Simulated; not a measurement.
# Ta12H: the cost of one run

Program: an electronic-structure code. Level of theory: DFT PBE, scalar-relativistic, plane waves, PAW. These are calculated values, not measurements.

6 further runs of the same task are left out: 6 set aside as unsound or not needed.

**1. The system as given**

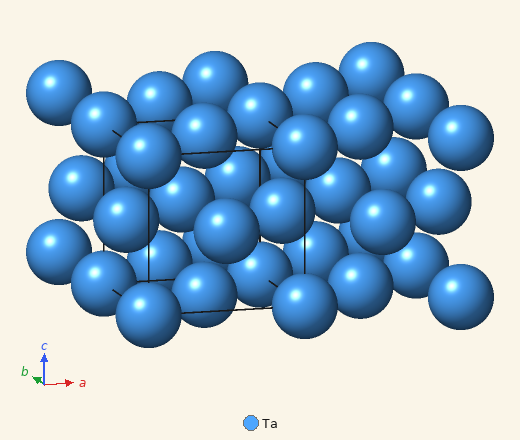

The starting structure, seen slightly off an axis (tantalum blue). 2×2×1 cells are drawn. Atoms on the faces are drawn again on the opposite ones. The cell drawn here is the conventional one.

Structure file:

```
CELL_PARAMETERS angstrom
0.00000 2.11155 2.11155
2.11155 0.00000 2.11155
2.11155 2.11155 0.00000
ATOMIC_POSITIONS crystal
Ta 0.00000 0.00000 0.00000
```

This cell was relaxed beforehand with the same method: volume 18.83 Å³/atom, gap on the mesh none (metal).

**2. Setting up the map**

Atoms count from 1 in the order of the input.

H is moved over the surface cell; relaxed at each place: the height of the adsorbate's atoms; substrate rigid; the origin of the map has the adsorbate above Ta9.

The axes are (1) position of H13 along the first surface vector, from above Ta9: 6 values from 0.000 to 0.833, periodic; (2) position of H13 along the second surface vector, from above Ta9: 6 values from 0.000 to 0.833, periodic.

Relaxed at each point: the height of the adsorbate's atoms; substrate rigid. Points are written as (first, second).

The two vectors of the plane (Å): (2.986, 0.000, 0.000); (0.000, 2.986, 0.000).

**3. The run at (0/6, 0/6) of the map's two axes**

File input.yaml:

```yaml
crystal:
  lattice:
    - [5.9723607044, 0.0, 0.0]
    - [0.0, 5.9723607044, 0.0]
    - [0.0, 0.0, 19.675382753]
  atoms:
    - { symbol: Ta, position: [0.25, 0.25, 0.2032997299] }
    - { symbol: Ta, position: [0.25, 0.75, 0.2032997299] }
    - { symbol: Ta, position: [0.75, 0.25, 0.2032997299] }
    - { symbol: Ta, position: [0.75, 0.75, 0.2032997299] }
    - { symbol: Ta, position: [0.0, 0.0, 0.3094166865] }
    - { symbol: Ta, position: [0.0, 0.5, 0.3094166865] }
    - { symbol: Ta, position: [0.5, 0.0, 0.3094166865] }
    - { symbol: Ta, position: [0.5, 0.5, 0.3094166865] }
    - { symbol: Ta, position: [0.25, 0.25, 0.4155132764] }
    - { symbol: Ta, position: [0.25, 0.75, 0.4155132764] }
    - { symbol: Ta, position: [0.75, 0.25, 0.4155132764] }
    - { symbol: Ta, position: [0.75, 0.75, 0.4155132764] }
    - { symbol: H, position: [0.25, 0.25, 0.5181796401] }
basis:
  ecutwfc: 420
kpoints:
  mp_grid: { grid: [5, 5, 1] }
hamiltonian:
  xc: pbe
  pseudopotentials: { kind: paw, paw: { folder: soft_1 } }
scf:
  occupations: { method: gaussian, width: 0.1 }
output:
  forces: true
  eigenvalues: true
relax:
  adjacent_minimum: "off"
  f_tol: 0.025
  max_steps: 16
  constraints:
    - { sites: [0, 1, 2, 3, 4, 5, 6, 7, 8, 9, 10, 11] }
    - { sites: [12], fix: xy }
efield:
  axis: 3
  dipole_correction: true
  ramp_width: 0.04
```

Started as:

```
dft run input.yaml --threads 4 --pin off --max-ram 12288MiB --backend cpu --events-out ev --progress --plain --runs-dir out
```

Q: Estimate wall time and peak memory on 4 threads of Intel Xeon Platinum 8488C (Sapphire Rapids), shared host.

About 20 s, with a peak of 1.6 GiB.
